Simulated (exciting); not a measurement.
SrO

```yaml
crystal:
  lattice:
    - [5.13260, 0.00000, 0.00000]
    - [0.00000, 5.13260, 0.00000]
    - [0.00000, 0.00000, 5.13260]
  atoms:
    - { symbol: Sr, position: [0.50000, 0.00000, 0.00000] }
    - { symbol: Sr, position: [0.00000, 0.50000, 0.00000] }
    - { symbol: Sr, position: [0.00000, 0.00000, 0.50000] }
    - { symbol: Sr, position: [0.50000, 0.50000, 0.50000] }
    - { symbol: O, position: [0.00000, 0.00000, 0.00000] }
    - { symbol: O, position: [0.50000, 0.50000, 0.00000] }
    - { symbol: O, position: [0.50000, 0.00000, 0.50000] }
    - { symbol: O, position: [0.00000, 0.50000, 0.50000] }
```

Space group Fm-3m.

These are results of exciting Kohn-Sham DFT of a periodic cell, revPBE with D2, spin-orbit coupling, all-electron LAPW+lo, shipped species files in exciting, not measurements.

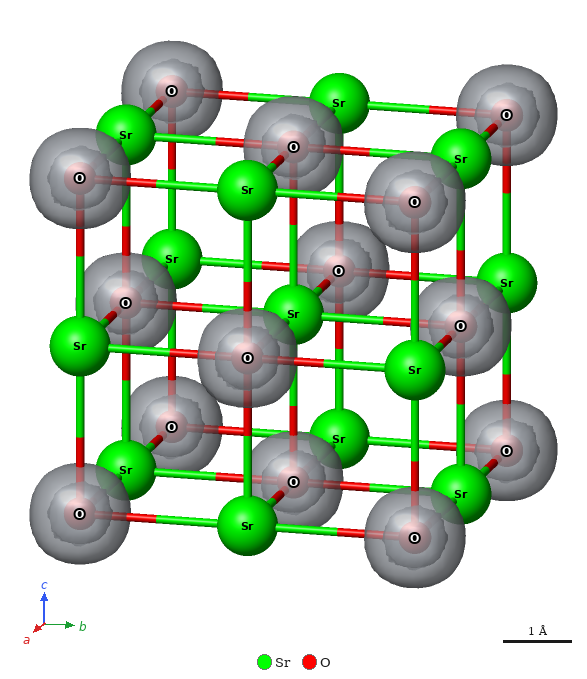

Figure 1. Isosurface of the electron localisation function at 0.8 (grey), seen slightly off an axis. Core shells and regions of very low density are left out. Sticks mark near contacts.

Identify the bonds, lone pairs and shells in this picture.

Answer. At this value the surface marks out four regions wrapped around O (the valence shell of each), counted in one cell of 8 atoms. Regions shared between cells count once. Profiles from the grid: Sr–O (2.57 Å): the ELF is about 0.10 at the midpoint; a closed-shell, largely ionic contact.

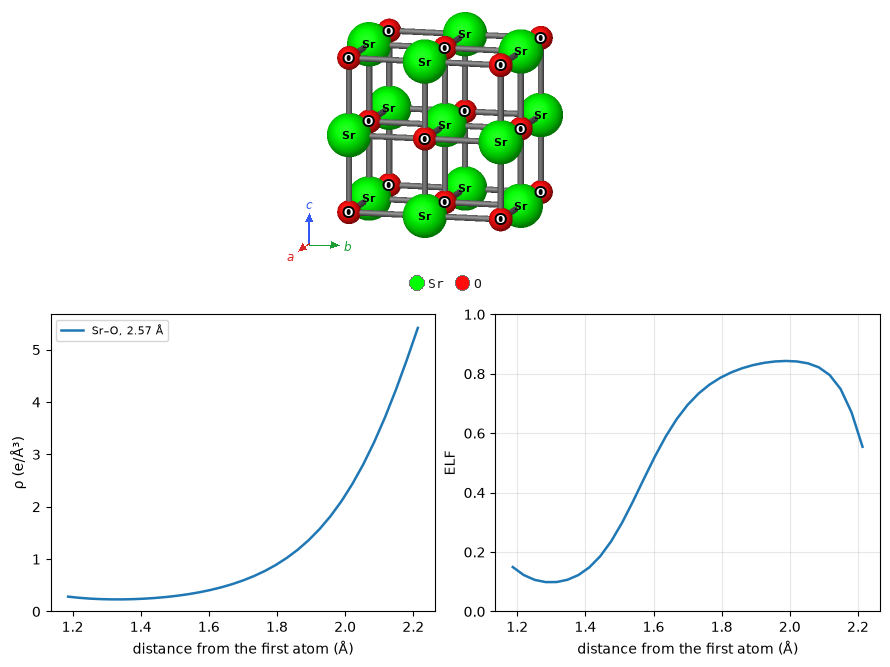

Figure 2. Electron density and electron localisation function along straight lines between neighbouring atoms. The curves leave out the atomic cores. The structure is drawn too.

What can be read from the curves?

Answer. Sr–O (2.57 Å): the density is about 0.24 e/Å³ at the midpoint; the ELF is about 0.10 at the midpoint; a closed-shell, largely ionic contact.

Does the calculation make it a metal, or give it a gap?

Answer. It is gapped, with a Kohn–Sham gap of 3.6 eV on the k-point mesh (the band edges may lie off the mesh, which would make the gap smaller).

Cost: the revPBE+D2 single point with spin-orbit coupling behind this (2 atoms in its input) needed 3.7 min (wall time) on one thread of Arm Neoverse V1. The command was `OMP_NUM_THREADS=1 exciting_smp`. The host was shared, so the time is rough.
